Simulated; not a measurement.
# Charge state 0 of S_Cd in CdS (P6_3mc), part 2 of 2

How does the lattice of CdS (P6_3mc) respond to S_Cd at charge 0, and which states lie at the filling edge? The model is a cell of 72 host atoms with 1 Cd taken out and 1 S put in.

Plane-wave PAW DFT, r2SCAN; relaxation and single points of a defect supercell.

So far. Step 2 (Relaxation, r2SCAN): Among the atoms that came to bonding distance: S35–S38 2.17 Å (from 2.54); S40–S38 2.17 Å (from 2.55).

### 3. Single point

Level of this step: plane-wave PAW DFT, r2SCAN; single point of a neutral defect supercell on the structure relaxed with r2SCAN; PAW set soft_1.

The relaxed structure is kept and the sampling changed to a 2×2×2 shifted mesh. This run also reports how far each state near the gap is spread.

The sampling is now a 2×2×2 shifted mesh.

q0.point/input.yaml

```yaml
crystal:
  checkpoint: "../q0.relax.run"
  host: checkpoint
basis:
  ecutwfc: 500
  xc_grid: 2
hamiltonian:
  xc: r2scan
  pseudopotentials: { kind: paw, paw: { folder: soft_1 } }
kpoints:
  mp_grid: { grid: [2, 2, 2], shift: [0.5, 0.5, 0.5] }
scf:
  occupations: { method: fermi_dirac, width: 0.01 }
  max_iter: 80
output:
  forces: true
  eigenvalues: true
  charged_corrections:
    epsilon: [6.29, 6.29, 6.38]
    static_epsilon: [9.82, 9.82, 10.49]
    defect_position: [0.444444, 0.555556, 0.500053]
  eigenstates: { localisation: true }
  populations: true
  band_densities: [{ bands: [v1, v1] }, { bands: [c1, c1] }]
  write_density: true
  write_potential: true
  volumetric_format: npy
checkpoint:
  read: "../q0.relax.run"
  write: "../q0.point.run"
  compress: false
  write_wavefunctions: false
  write_every: 100000
```

The run is started by

```console
dft run input.yaml --threads 6 --pin off --max-ram 37683MiB --backend cuda --events-out ev --progress --plain --runs-dir out
```

Numbers of over 12 decimals in the logs are rounded to 6 here.

The program printed:

```text
[...]
crystal.checkpoint: the structure is that of <dir>, a `relax` run, at its step 10: its result, under r2scan at a charge of 0 e; 72 atoms read, 0 with a starting moment; crystal.structure_sha256 for this input is
[...]
GPU FFT provider: cuFFT
GPU libraries: cuBLAS 13.8.2, cuFFT 12.4.0, cuSOLVER 12.3.4
Crystal: 72 atoms, lattice volume = 1829.072 Å³
Basis set: ecut = 500 eV, 46549 PW (Γ), exchange–correlation on 192×192×200 points (8 copies of the dense FFT grid, shifted against one another)
Bands: 554, of which v1, the nominal top of the filled ones, is band 461 counted from 1 (460 counted from 0)
Symmetry: 1 space group operations
[...]
k-points: 4 of 8 (time reversal used)
[...]
Stability of the state it starts from, as read at its close in the unpolarized treatment: not read negative (Ritz values of 1 − χ₀K, real part plus size of imaginary part, from 0.99 to 2.4, by its mixing steps under no symmetry)
[...]
GPU buffer pool allocated for 921600 grid points (all kernels)
[...]
SCF iter   7: F=-322958.099256 eV  HF=-322958.099256 eV  |F-HF|=4.60e-9  |Δ(HF+E_count)|=   1.22e-8  Δρ=8.05e-7  dr2=1.59e-8  dr2_τ=9.69e-10  ethr=1.08e-11  ⟨swp⟩=16.5  Hψ=23790  notcnv=0
SCF 1 converged in 7 iterations: F = -322958.099256 eV  dr2 = 1.59e-8
[...]
SCF converged after 7 iterations
Free energy (F): -322958.099256 eV
[...]
Internal energy: -322958.099256 eV  (E = F + TS)
E sigma→0 (E₀):  -322958.099256 eV
Fermi energy:    7.438991 eV
[...]
--- Forces (eV/Å), atoms counted from 1 ---
  atom   1  Cd    -0.01826471     0.01138411     0.01174584
  atom   2  Cd     0.01664117    -0.01067797     0.01493416
  [... 8 atoms left out ...]
  atom  11  S      0.01399504    -0.02730944     0.02360439
  [... 1 atom left out ...]
  atom  13  Cd    -0.01863977     0.00565028     0.00638440
  atom  14  Cd     0.00821524    -0.00985010     0.01599270
  [... 18 atoms left out ...]
  atom  33  Cd    -0.01606953     0.00873351     0.00910206
  [... 1 atom left out ...]
  atom  35  S     -0.04695816     0.00836308     0.00764309
  [... 2 atoms left out ...]
  atom  38  S      0.02759222     0.02510036    -0.01193570
  [... 1 atom left out ...]
  atom  40  S      0.02166264    -0.03789698    -0.02772701
  [... 2 atoms left out ...]
  atom  43  S      0.02288094     0.02273570    -0.00226596
  [... 1 atom left out ...]
  atom  45  Cd    -0.01762426     0.01348955     0.01155998
  [... 24 atoms left out ...]
  atom  70  Cd     0.00708978    -0.01679261     0.00821465
  [... 2 atoms left out ...]
  max |Σ_I F_I| component: 4.26e-3 eV/Å
--- Band table (eV) ---
[...]
[... further k-points left out ...]
--- Löwdin populations: 72 sites ---
  site symbol       q [e]
     0     Cd     18.7020
     1     Cd     18.7029
  [... 8 atoms left out ...]
    10      S      7.0770
  [... 1 atom left out ...]
    12     Cd     18.7149
    13     Cd     18.7061
  [... 18 atoms left out ...]
    32     Cd     18.7092
  [... 1 atom left out ...]
    34      S      6.6170
  [... 2 atoms left out ...]
    37      S      5.9019
  [... 1 atom left out ...]
    39      S      6.6084
  [... 2 atoms left out ...]
    42      S      7.0051
  [... 1 atom left out ...]
    44     Cd     18.7048
  [... 24 atoms left out ...]
    69     Cd     18.6978
  [... 2 atoms left out ...]
  spilling = 0.007125 (of n_electrons = 922.000000)
--- Band densities, each state counted as filled ---
  window                                       electrons  max residual (eV)  cut levels
  bands: [v1, v1]                               2.000000             1.4e-9           0
  bands: [c1, c1]                               2.000000             1.6e-4           0
```

Wall time 18 s (1 × NVIDIA H100 80GB HBM3 with 6 threads of AMD EPYC 7R13 (Zen 3), shared host); peak memory 4.3 GiB; 77 s of CPU time.

Reading the cycles: dr2 is the Hartree energy of the density residual (eV), the measure of convergence; HF is the Harris–Foulkes estimate of the energy, which meets the free energy F at convergence.

Under r2SCAN at a 2×2×2 shifted mesh the largest force component on this structure is 0.05 eV/Å.

From eigenstates.tsv, first k-point; energies on the run's zero. The participation number counts the atoms that a state is spread over, of 72; bands count from 0.

```
spin  band  energy (eV)  occupation  participation  largest share on  share
both   455        5.834        2.00           34.4               S11   0.09
both   456        5.907        2.00           27.7               S11   0.12
both   457        5.976        2.00           39.9               S11   0.07
both   458        6.035        2.00           25.0               S11   0.15
both   459        6.218        2.00            4.5               S43   0.44
both   460        6.605        2.00            5.6               S38   0.32
both   461        8.362        0.00            6.1               S38   0.32
both   462        8.913        0.00           67.2               S38   0.03
both   463        9.205        0.00           10.7               S38   0.24
both   464        9.477        0.00           57.8              Cd58   0.03
both   465        9.572        0.00           50.8               S38   0.05
```

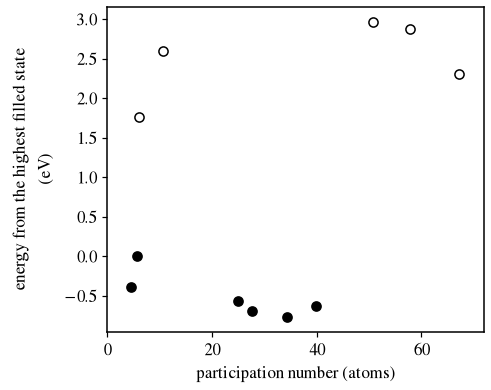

States next to the filling edge at the first k-point: energy against spread. Filled marks are occupied, open marks empty.

Under r2SCAN at the first k-point of a 2×2×2 shifted mesh, the highest filled state is spread over 6 of 72 atoms, and the lowest empty one, 1.76 eV above it, is spread over 6 of 72 atoms.

Löwdin populations of the atoms near the centre, and their excess over far atoms of the same element, which can also hold differences between inequivalent host sites (the log counts sites from 0):

```csv
atom,distance from the centre (Å),electrons,excess
S38,0.88,5.902,-1.212
S35,2.44,6.617,-0.497
S11,2.50,7.077,-0.037
S40,2.51,6.608,-0.506
S43,2.73,7.005,-0.109
Cd33,4.02,18.709,0.007
Cd13,4.03,18.715,0.013
Cd45,4.10,18.705,0.003
```

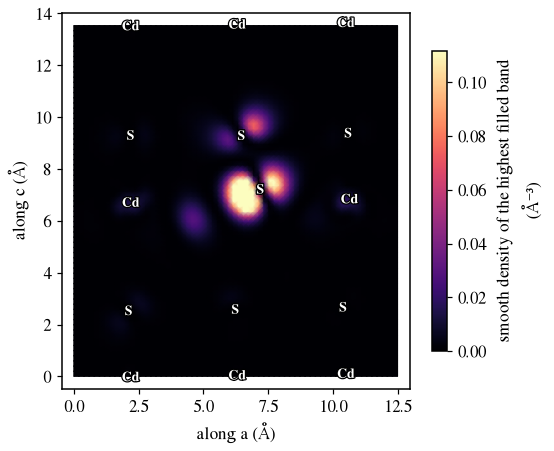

Smooth density of the highest filled band in the ac plane at fractional y = 0.556, through the centre, with atoms of Cd and S within 0.45 Å of it.

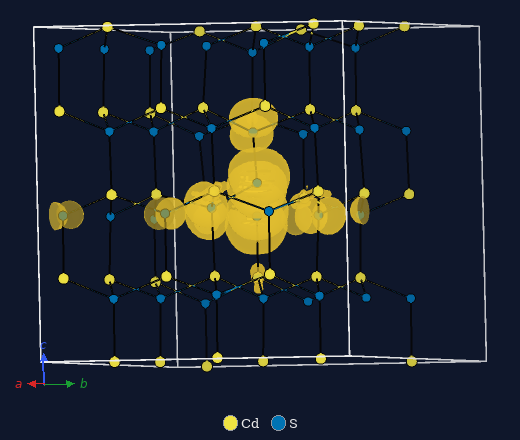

Surface of smooth density of the highest filled band = 0.0088 Å⁻³, which holds about 70 % of the integral of its size.

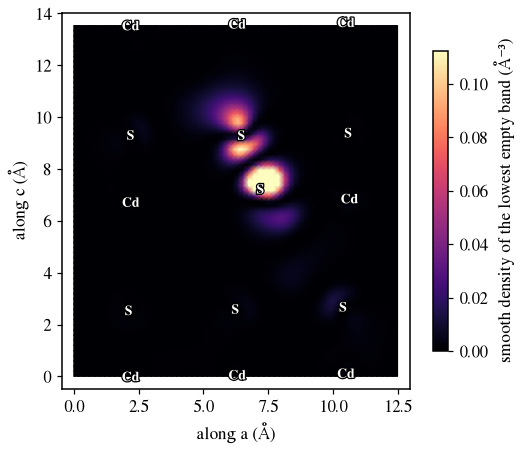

Smooth density of the lowest empty band in the ac plane at fractional y = 0.556, through the centre, with atoms of Cd and S within 0.45 Å of it.

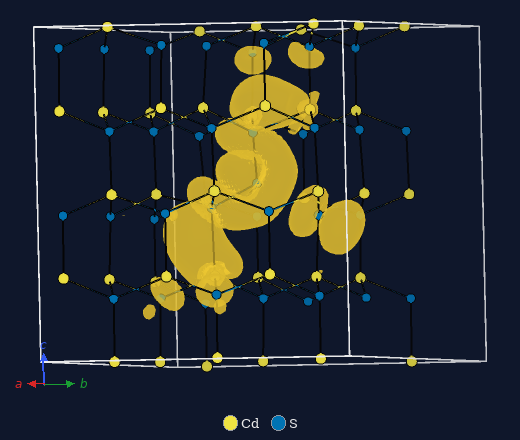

Surface of smooth density of the lowest empty band = 0.0049 Å⁻³, which holds about 70 % of the integral of its size.

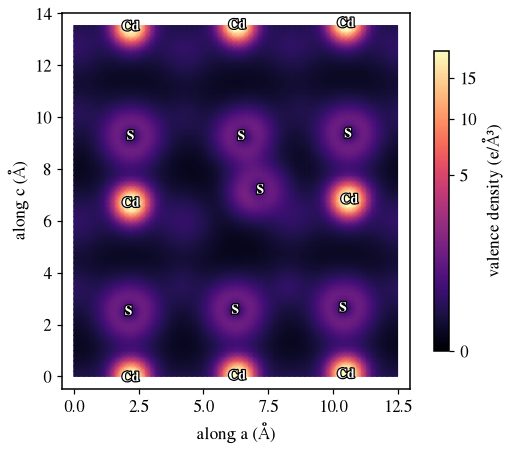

Valence density in the ac plane at fractional y = 0.556, through the centre, with atoms of Cd and S within 0.45 Å of it. It is the smooth field of the valence electrons, not physical close to the nuclei. The colour scale is stretched toward low values.

From the caveats of place-levels on the r2SCAN run of this state at a 2×2×2 shifted mesh, each cut to its opening words:

- charge 0: its displacements don't fall off away from the defect: farther atoms stand 0.045 Å off the host's places

### 4. Results

```
charge                                                                 : 0
total moment                                                           : none, the run has no spin polarisation
energy gained in the first finished relaxation of this state as set up : 2.47 eV, from the randomly displaced start
largest displacement from the ideal sites                              : 0.88 Å
neighbours of S38                                                      : S 2.17, S 2.17, S 2.82, S 3.36, Cd 3.56, Cd 3.62, Cd 3.67 Å
move of S38 off its site                                               : 0.88 Å
highest filled state at the first k-point                              : spread over 6 of 72 atoms
lowest empty state at the first k-point                                : 1.76 eV above it, spread over 6 of 72 atoms
```

At charge 0 the cell relaxes by 2.47 eV from its start (a figure that depends in part on that start) in its first finished relaxation; after the last one (r2SCAN) atoms stand up to 0.88 Å from the ideal sites; at the first k-point the highest filled state is spread over 6 of 72 atoms and the lowest empty one lies 1.76 eV above it. place-levels (r2SCAN) holds charge 0 at 0 μB, and puts (+1/0) at 0.41 eV and (0/−1) at 1.48 eV (no change of the lowest state) above the valence top, with a gap of 1.63 eV. The energy fell by 2.468 eV from the randomly displaced start; against the sites as typed, S38 ends farthest off, by 0.88 Å, once the mean shift is taken out. S38 ends 0.88 Å from where it was put, so the defect's name tells the start alone. Limits: r2SCAN makes the gap too small and tends to spread out bound carriers; spin–orbit coupling, which can matter with heavy atoms, is left out.

[Logs are printed without paths, hosts, clocks, repeated set-up lines and the standing remarks that a program may print on its own settings, such as how far it seeks lower states.]

[Hosts, paths, dates, database ids (printed as entryN), source tags and the programs' standing remarks are cut or masked in the printed files.]

[A defect's name tells the site on which it was built; relaxed atoms can leave that site.]

[For some hosts the program warned that the k-mesh of the response run may be too coarse for force constants and the static dielectric constant; such warnings are not shown here.]
